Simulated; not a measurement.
# Zr5Sn (P-62m): scan of one input key

A script is to give a scan of one input key; the system is Zr5Sn (P-62m).

All numbers are computed with the Python package of the program. Level of theory: DFT PBEsol, plane waves, PAW.

**1. The structure**

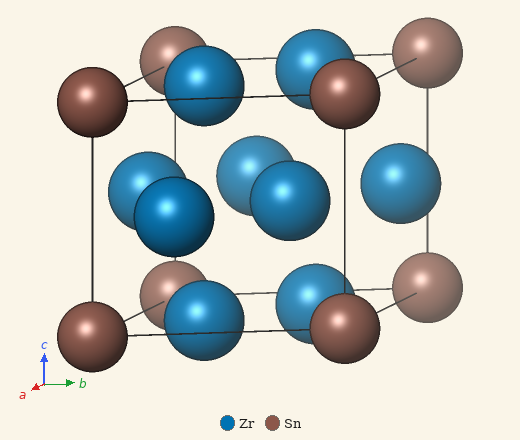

The structure that the script starts from, seen slightly off an axis (zirconium blue, tin brown). Atoms on cell faces are repeated.

The script holds or builds the structure itself.

**2. Script**

The input, zr5sn_edit.py:

```python
"""Editing single keys of the input for Zr5Sn."""

import warnings

import dft
from tabulate import tabulate


def main() -> None:
    warnings.simplefilter("ignore", dft.DeckWarning)

    cell = (
        dft.Lattice.from_parameters(5.566502, 5.566502, 5.147051, alpha=90, beta=90, gamma=120)
        .space_group(189)
        .atom("Zr", (2 / 3, 1 / 3, 0.0))
        .atom("Zr", (0.0, 0.323061, 0.5))
        .atom("Sn", (0.0, 0.0, 0.0))
    )

    job = (
        cell.calculation()
        .pseudopotentials("paw")
        .occupations(dft.OccupationsMethod.FERMI_DIRAC, width=0.05)
        .kpoints(length=20)
        .functional("PBEsol")
        .band_table()
    )
    typed = job.input()
    rows = []
    for value in [1, 2, 3]:
        edited = typed.set(dft.key.basis.xc_grid, value)
        r = dft.Session.from_dict(edited).plan().execute().report
        rows.append((value, r["free_energy_ev"], r["n_iterations"], len(r["eigenvalues_ev"][0]) if "eigenvalues_ev" in r else 0))
    print(tabulate(rows, headers=["xc grid", "F eV", "iterations", "bands listed"], floatfmt=".4f", tablefmt="pipe"))
    print(edited.to_yaml())


if __name__ == "__main__":
    main()
```

**3. Running it**

Started as:

```console
python zr5sn_edit.py
```

Log:

```text
|   xc grid |        F eV |   iterations |   bands listed |
|----------:|------------:|-------------:|---------------:|
|         1 | -26594.2228 |            7 |             45 |
|         2 | -26594.2229 |            7 |             45 |
|         3 | -26594.2229 |            7 |             45 |
crystal:
  lattice:
    a: 5.566502
    b: 5.566502
    c: 5.147051
    alpha: 90.0
    beta: 90.0
    gamma: 120.0
  space_group: 189
  atoms:
    - { symbol: Zr, position: [0.6666666666666666, 0.3333333333333333, 0.0] }
    - { symbol: Zr, position: [0.0, 0.323061, 0.5] }
    - { symbol: Sn, position: [0.0, 0.0, 0.0] }
kpoints:
  mp_grid:
    grid: [4, 4, 4]
hamiltonian:
  xc: pbesol
  pseudopotentials:
    kind: paw
scf:
  occupations:
    method: fermi_dirac
    width: 0.05
output:
  eigenvalues: true
basis:
  xc_grid: 3
```

Run time: 18 s. Hardware: 1 thread of Arm Neoverse V1, shared host; peak memory 0.47 GiB.

**4. The engine's runs**

One row for each of the 3 runs:

| run | basis.xc_grid | energy from run 3 (meV/atom) | SCF cycles | CPU time (s) |
| --- | --- | --- | --- | --- |
| 1 | 1 | 0.00 | 7 | 5.5 |
| 2 | 2 | 0.00 | 7 | 5.4 |
| 3 | 3 | 0.00 | 7 | 5.6 |

Energies are free energies F = E - TS of the smeared occupations. 

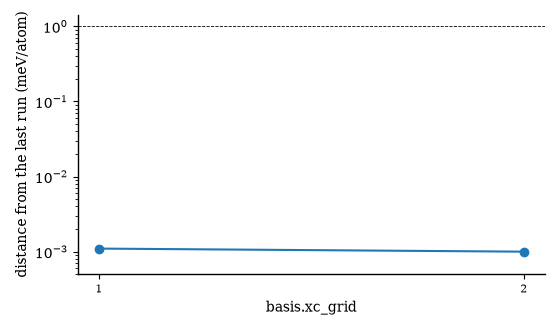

How far each run lies from the last one; the dashed line marks 1 meV/atom.

**5. Summary of results**

```
                              quantity           value
                         runs compared               3
       last run but one, from the last  +0.00 meV/atom
within 5 meV/atom of the last run from               1
```

What this shows: From basis.xc_grid 1 on, the energy stays within 1 meV/atom of the last run. Notes:
- For a metal this k-point mesh is coarse: on a finer one energies can move by several to tens of meV an atom and pressures by half a GPa or more, differences at one mesh by less.
- The structure comes from a database of computed cells and needn't be a stable or known phase.
